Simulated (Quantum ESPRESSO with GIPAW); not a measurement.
# CaZnSi2O6 (Petedunnite): NMR parameters from first principles, part 2 of 2

Wanted: NMR shieldings for each site of CaZnSi2O6 (Petedunnite).

Quantum ESPRESSO with GIPAW; PBEsol.

So far. Step 2 (The SCF step): It converged in 42 cycles to an estimated accuracy of 7e-11 Ry, on 14 irreducible k-points.

## Step 3: GIPAW: job nmr

Level of this step: DFT, PBEsol, plane-wave PAW (pslibrary 1.0.0 recipes), scalar-relativistic, GIPAW shieldings (Quantum ESPRESSO with GIPAW).

The job finds the current that a weak uniform field induces (applied as a long wave, q_gipaw) and the field that this current makes at each nucleus. On atoms with p or d valence electrons much of the paramagnetic part arises close to the nucleus, where the PAW partial waves rebuild the true states. pawproj makes the reconstruction use the PAW data sets' own projectors.

Input file nmr.in:

```
&inputgipaw
  job = 'nmr'
  prefix = 'x'
  tmp_dir = './tmp/'
  restart_mode = 'from_scratch'
  verbosity = 'low'
  q_gipaw = 0.01
  spline_ps = .true.
  conv_threshold = 1.0d-11
  use_nmr_macroscopic_shape = .false.
  pawproj(1) = .true.
  pawproj(2) = .true.
  pawproj(3) = .true.
  pawproj(4) = .true.
/
```

On the command line:

```bash
> mpirun -np 4 gipaw.x -in nmr.in > nmr.out
```

Output:

```text
[banner, memory and clock lines left out]
[a note of our patched build left out]

     Parallelizing q-star over 1 images

     IMPORTANT: XC functional enforced from input :
     Exchange-correlation= PBESOL
                           (   1   4  10   8   0   0   0)
     Any further DFT definition will be discarded
     Please, verify this is what you really want

     Check: negative core charge=   -0.000003
[...]
projs nearly linearly dependent: l=0  n1,n2= 1, 2  s=  0.99168239
[...]
alpha_pv=     75.5560 eV

     spline_ps is .false., expect some extrapolation errors

     q-space interpolation up to    66.00 Rydberg

     GIPAW job: nmr
     NMR macroscopic correction: no
[...]
Computing the magnetic susceptibility     isolve=0    ethr=  0.1000E-10
     Starting from scratch
     k-point #    1 of    14      pool #  1    cpu time:       2.1
[...]
End of magnetic susceptibility calculation

     f-sum rule (1st term):
          -114.8391          0.0000          0.0068
             0.0000       -114.8179          0.0000
             0.0065          0.0000       -114.8248

     f-sum rule (2nd term):
            -2.6348         -0.0000         -0.0059
            -0.0000         -2.6556          0.0000
            -0.0057          0.0000         -2.6511

     f-sum rule (should be  -117.4682):
          -117.4739          0.0000          0.0009
             0.0000       -117.4735          0.0000
             0.0008          0.0000       -117.4759

[... susceptibilities left out ...]
     Contributions to the NMR chemical shifts: -------------------------------

     Macroscopic shape contribution in ppm:                    0.00
             0.0000          0.0000          0.0000
             0.0000          0.0000          0.0000
             0.0000          0.0000          0.0000

     Core contribution in ppm:

     Atom  1  Zn  pos: (  0.682623 -0.547953  0.189906)  core sigma:        2274.59
     Atom  2  Zn  pos: (  0.573477  0.547953  0.569717)  core sigma:        2274.59
     Atom  3  Ca  pos: (  0.682623  0.272331  0.189906)  core sigma:        1264.01
     Atom  4  Ca  pos: (  0.573477 -0.272331  0.569717)  core sigma:        1264.01
     Atom  5  Si  pos: (  0.372599 -0.126000  0.174123)  core sigma:         836.91
     Atom  6  Si  pos: (  0.992647 -0.126000  0.205688)  core sigma:         836.91
     Atom  7  Si  pos: (  0.883501  0.126000  0.585500)  core sigma:         836.91
     Atom  8  Si  pos: (  0.263453  0.126000  0.553935)  core sigma:         836.91
     Atom  9  O   pos: (  0.301088 -0.025895  0.755126)  core sigma:         270.50
     Atom 10  O   pos: (  0.845866 -0.025895  0.384308)  core sigma:         270.50
     Atom 11  O   pos: (  0.955011  0.025895  0.004497)  core sigma:         270.50
     Atom 12  O   pos: (  0.410234  0.025895  0.375315)  core sigma:         270.50
     Atom 13  O   pos: (  0.461029 -0.338094  0.246270)  core sigma:         270.50
     Atom 14  O   pos: (  0.904216 -0.338094  0.133542)  core sigma:         270.50
     Atom 15  O   pos: (  0.795070  0.338094  0.513353)  core sigma:         270.50
     Atom 16  O   pos: (  0.351883  0.338094  0.626081)  core sigma:         270.50
     Atom 17  O   pos: (  0.138364 -0.120693  0.109056)  core sigma:         270.50
     Atom 18  O   pos: (  1.226882 -0.120693  0.270755)  core sigma:         270.50
     Atom 19  O   pos: (  1.117736  0.120693  0.650567)  core sigma:         270.50
     Atom 20  O   pos: (  0.029218  0.120693  0.488868)  core sigma:         270.50

     Bare contribution in ppm:

     Atom  1  Zn  pos: (  0.682623 -0.547953  0.189906)  bare sigma:          35.79
[...]
Atom  2  Zn  pos: (  0.573477  0.547953  0.569717)  bare sigma:          35.79
[...]
Atom  3  Ca  pos: (  0.682623  0.272331  0.189906)  bare sigma:          94.05
[...]
Atom  4  Ca  pos: (  0.573477 -0.272331  0.569717)  bare sigma:          94.05
[...]
Atom  5  Si  pos: (  0.372599 -0.126000  0.174123)  bare sigma:         -30.27
[...]
Atom  6  Si  pos: (  0.992647 -0.126000  0.205688)  bare sigma:         -30.27
[...]
Atom  7  Si  pos: (  0.883501  0.126000  0.585500)  bare sigma:         -30.27
[...]
Atom  8  Si  pos: (  0.263453  0.126000  0.553935)  bare sigma:         -30.27
[...]
Atom  9  O   pos: (  0.301088 -0.025895  0.755126)  bare sigma:          44.73
[...]
Atom 10  O   pos: (  0.845866 -0.025895  0.384308)  bare sigma:          44.73
[...]
Atom 11  O   pos: (  0.955011  0.025895  0.004497)  bare sigma:          44.73
[...]
Atom 12  O   pos: (  0.410234  0.025895  0.375315)  bare sigma:          44.73
[...]
Atom 13  O   pos: (  0.461029 -0.338094  0.246270)  bare sigma:          34.16
[...]
Atom 14  O   pos: (  0.904216 -0.338094  0.133542)  bare sigma:          34.16
[...]
Atom 15  O   pos: (  0.795070  0.338094  0.513353)  bare sigma:          34.16
[...]
Atom 17  O   pos: (  0.138364 -0.120693  0.109056)  para_oo sigma:          -1.37
[...]
Atom 18  O   pos: (  1.226882 -0.120693  0.270755)  para_oo sigma:          -1.37
[...]
Atom 19  O   pos: (  1.117736  0.120693  0.650567)  para_oo sigma:          -1.37
[...]
Atom 20  O   pos: (  0.029218  0.120693  0.488868)  para_oo sigma:          -1.37
[...]
Paramagnetic US L_R Q_R contribution in ppm:

     Atom  1  Zn  pos: (  0.682623 -0.547953  0.189906)  para_lq sigma:       -1726.48
[...]
Atom  2  Zn  pos: (  0.573477  0.547953  0.569717)  para_lq sigma:       -1726.48
[...]
Atom  3  Ca  pos: (  0.682623  0.272331  0.189906)  para_lq sigma:         268.32
[...]
Atom  4  Ca  pos: (  0.573477 -0.272331  0.569717)  para_lq sigma:         268.32
[...]
Atom  5  Si  pos: (  0.372599 -0.126000  0.174123)  para_lq sigma:           1.96
[...]
Atom  6  Si  pos: (  0.992647 -0.126000  0.205688)  para_lq sigma:           1.96
[...]
Atom  7  Si  pos: (  0.883501  0.126000  0.585500)  para_lq sigma:           1.96
[...]
Atom  8  Si  pos: (  0.263453  0.126000  0.553935)  para_lq sigma:           1.96
[...]
Atom  9  O   pos: (  0.301088 -0.025895  0.755126)  para_lq sigma:        -205.00
[...]
Atom 10  O   pos: (  0.845866 -0.025895  0.384308)  para_lq sigma:        -205.00
[...]
Atom 11  O   pos: (  0.955011  0.025895  0.004497)  para_lq sigma:        -205.00
[...]
Atom 12  O   pos: (  0.410234  0.025895  0.375315)  para_lq sigma:        -205.00
[...]
Atom 13  O   pos: (  0.461029 -0.338094  0.246270)  para_lq sigma:        -211.96
[...]
Atom 14  O   pos: (  0.904216 -0.338094  0.133542)  para_lq sigma:        -211.96
[...]
Atom 15  O   pos: (  0.795070  0.338094  0.513353)  para_lq sigma:        -211.96
[...]
Atom 16  O   pos: (  0.351883  0.338094  0.626081)  para_lq sigma:        -211.96
[...]
Atom 17  O   pos: (  0.138364 -0.120693  0.109056)  para_lq sigma:        -211.64
[...]
Atom 18  O   pos: (  1.226882 -0.120693  0.270755)  para_lq sigma:        -211.64
[...]
Atom 19  O   pos: (  1.117736  0.120693  0.650567)  para_lq sigma:        -211.64
[...]
Atom 20  O   pos: (  0.029218  0.120693  0.488868)  para_lq sigma:        -211.64
[...]
Total NMR chemical shifts in ppm: ---------------------------------------
     (adopting the Simpson convention for anisotropy and asymmetry)-----------

     Atom  1  Zn  pos: (  0.682623 -0.547953  0.189906)  Total sigma:        1618.82
          1595.5496          0.0000         19.0275
             0.0000       1603.1231          0.0000
            26.5504         -0.0000       1657.7974

     Zn      1    anisotropy:     69.64    eta:    0.3236
[...]
Atom  2  Zn  pos: (  0.573477  0.547953  0.569717)  Total sigma:        1618.82
[... its tensor is left out ...]
     Atom  3  Ca  pos: (  0.682623  0.272331  0.189906)  Total sigma:        1072.88
          1058.7845         -0.0000         25.2339
            -0.0000       1057.5125         -0.0000
            24.3552         -0.0000       1102.3291

     Ca      3    anisotropy:     61.02    eta:    0.2447
[...]
Atom  4  Ca  pos: (  0.573477 -0.272331  0.569717)  Total sigma:        1072.88
[... its tensor is left out ...]
     Atom  5  Si  pos: (  0.372599 -0.126000  0.174123)  Total sigma:         401.38
           427.2787        -33.6483         22.4637
           -22.0476        415.7096        -31.9873
            22.0894        -21.8413        361.1619

     Si      5    anisotropy:     90.47    eta:    0.7524
[...]
Atom  6  Si  pos: (  0.992647 -0.126000  0.205688)  Total sigma:         401.38
[... its tensor is left out ...]
     Atom  7  Si  pos: (  0.883501  0.126000  0.585500)  Total sigma:         401.38
[... its tensor is left out ...]
     Atom  8  Si  pos: (  0.263453  0.126000  0.553935)  Total sigma:         401.38
[... its tensor is left out ...]
     Atom  9  O   pos: (  0.301088 -0.025895  0.755126)  Total sigma:         165.90
           162.7780         10.1906        -18.9545
             7.7295        167.4649        -19.7605
           -11.2977        -18.1091        167.4628

     O       9    anisotropy:     44.25    eta:    0.3197
[...]
Atom 10  O   pos: (  0.845866 -0.025895  0.384308)  Total sigma:         165.90
[... its tensor is left out ...]
     Atom 11  O   pos: (  0.955011  0.025895  0.004497)  Total sigma:         165.90
[... its tensor is left out ...]
     Atom 12  O   pos: (  0.410234  0.025895  0.375315)  Total sigma:         165.90
[... its tensor is left out ...]
     Atom 13  O   pos: (  0.461029 -0.338094  0.246270)  Total sigma:         130.49
           124.9255         -0.9204          4.8243
            -1.4062        115.4401          6.1109
             8.0137          8.8665        151.1175

     O      13    anisotropy:     35.11    eta:    0.4619
[...]
Atom 14  O   pos: (  0.904216 -0.338094  0.133542)  Total sigma:         130.49
[... its tensor is left out ...]
     Atom 15  O   pos: (  0.795070  0.338094  0.513353)  Total sigma:         130.49
[... its tensor is left out ...]
     Atom 16  O   pos: (  0.351883  0.338094  0.626081)  Total sigma:         130.49
[... its tensor is left out ...]
     Atom 17  O   pos: (  0.138364 -0.120693  0.109056)  Total sigma:         152.35
           170.5661          1.6789          3.0183
             3.5099        152.8204          0.5149
            -6.2036          4.5263        133.6757

     O      17    anisotropy:    -28.66    eta:    0.9498
[...]
Atom 18  O   pos: (  1.226882 -0.120693  0.270755)  Total sigma:         152.35
[... its tensor is left out ...]
     Atom 19  O   pos: (  1.117736  0.120693  0.650567)  Total sigma:         152.35
[... its tensor is left out ...]
     Atom 20  O   pos: (  0.029218  0.120693  0.488868)  Total sigma:         152.35
[... its tensor is left out ...]
```

It took 45 min on 4 MPI ranks of Arm Neoverse V2, shared host; peak memory 0.88 GiB.

The f-sum rule is met to 0.0077 of 117.5 (0.007 %). Converged shieldings require that this miss be small, but a small miss does not prove them.

From the symmetric part of each tensor, with principal values σ11 ≤ σ22 ≤ σ33: σ_iso is their mean, the span is σ33 − σ11 and the skew 3(σ_iso − σ22)/span. (gipaw.x prints an anisotropy in another convention.)

| site | atom no. | atoms in cell | σ_iso (ppm) | span (ppm) | skew |
| --- | --- | --- | --- | --- | --- |
| Zn | 1 | 2 | 1619 | 77 | 0.61 |
| Ca | 3 | 2 | 1073 | 66 | 0.70 |
| Si | 5 | 4 | 401.4 | 113.2 | 0.20 |
| O(1) | 9 | 4 | 165.9 | 49.0 | 0.61 |
| O(2) | 13 | 4 | 130.5 | 40.5 | 0.47 |
| O(3) | 17 | 4 | 152.4 | 37.7 | -0.04 |

The macroscopic shape term is switched off. For a spherical sample the valence susceptibility of this run would add about 10 ppm to every site, a rough estimate, since the susceptibility converges slowly and lacks part of the PAW terms. Differences within the crystal don't depend on it, but shieldings of different compounds can't be compared to better than a few ppm without it.

In this run the largest span is that of Si (site symmetry 1), with principal values 348.5, 393.9 and 461.7 ppm.

How the isotropic values are made up (ppm). The core part is that of the free atom's core; bare is the current of the smooth valence states; the last two are what the PAW spheres add to the diamagnetic and the paramagnetic current:

| site | core | bare | reconstruction, dia | reconstruction, para |
| --- | --- | --- | --- | --- |
| Zn | 2274.6 | 35.8 | 215.3 | -906.8 |
| Ca | 1264.0 | 94.0 | -3.4 | -281.8 |
| Si | 836.9 | -30.3 | 1.9 | -407.1 |
| O(1) | 270.5 | 44.7 | 18.2 | -167.5 |
| O(2) | 270.5 | 34.2 | 17.8 | -192.0 |
| O(3) | 270.5 | 40.4 | 17.8 | -176.4 |

17O, 43Ca and 67Zn also have a quadrupolar coupling here. It is not given: on PAW files the efg job of this gipaw.x leaves out the augmentation charge of neighbouring atoms and can miss by tens of per cent.

## Step 4: From shieldings to shifts

A shielding is counted from the bare nucleus and a shift from a reference compound, with the opposite sign. A fitted line does better than one reference, as its slope takes up part of the functional's error.

To turn shieldings into shifts, lines fitted to measured solids are used. 29Si: δ = (321.8 − σ) / 0.962, zero at TMS, fitted to 5 measured values, from Li2Si2O5, LiAlSi2O6 and SiO2, with a scatter of 0.81 ppm r.m.s., on σ without the shape term. Kinds of site that fitted badly were split off after the misses were seen, so the scatter is that of the points kept.

Covalently bonded atoms count as neighbours within 1.18 times the sum of their radii. Otherwise a cation's neighbours lie within 1.2 times its shortest bond (1.3 for large cations, each anion's radius taken off where they differ), and an anion's are the cations that count it.

| site | atom no. | atoms in cell | surroundings | bonds (Å) | δ_iso (ppm) |
| --- | --- | --- | --- | --- | --- |
| Zn | 1 | 2 | ZnO6 | 2.06 to 2.16 | - |
| Ca | 3 | 2 | CaO8 | 2.32 to 2.73 | - |
| Si | 5 | 4 | SiO4, Q2 | 1.60 to 1.69 | -82.7 |
| O(1) | 9 | 4 | bridging Si-O-Si, 135°; 4 neighbours | 1.67 to 2.73 | - |
| O(2) | 13 | 4 | non-bridging on Si; 3 neighbours | 1.60 to 2.32 | - |
| O(3) | 17 | 4 | non-bridging on Si; 4 neighbours | 1.62 to 2.34 | - |

By surroundings the O shieldings are non-bridging on Si: 130.5 to 152.4; bridging Si-O-Si: 165.9 ppm.

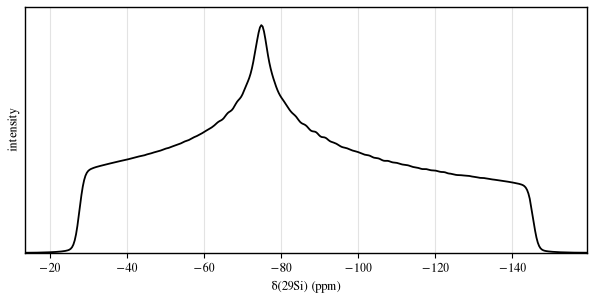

Simulated spectrum: 29Si static powder, 18.8 T (159.2 MHz), lines broadened by 2.4 ppm; rigid lattice, with dipolar and J couplings left out. Most prominent maxima (ppm: height): -74.9: 1.00.

## Step 5: Outcome

```
29Si shift                        : -82.7 ppm
17O shielding without shape term  : 130.5, 152.4, 165.9 ppm
43Ca shielding without shape term : 1073 ppm
67Zn shielding without shape term : 1619 ppm
```

29Si has one site (SiO4, Q2), with isotropic shift -82.7 ppm. No sound run at another cutoff or mesh is at hand, so convergence rests on the f-sum rule and on experience with these files. Semilocal functionals place the empty 3d states of Ca too low, which is known to deshield neighbouring O too much. This build of gipaw.x prints that it is not audited and that its numbers are no references by themselves. It also reports spline_ps as false although the input sets it; why was not traced.

[Banner, clock, file and message-heading lines were taken out of the pw.x and gipaw.x logs.]

[Logs are printed without paths, hosts, clocks, repeated set-up lines and the standing remarks that a program may print on its own settings, such as how far it seeks lower states.]

[Hosts, paths, dates, database ids (printed as entryN), source tags and the programs' standing remarks are cut or masked in the printed files.]

[Where no reference line passes its bar on scatter, no shift is given, so a measured shift of this compound may stand uncompared.]

[This study's Quantum ESPRESSO runs used a patched development version (8.0dev).]
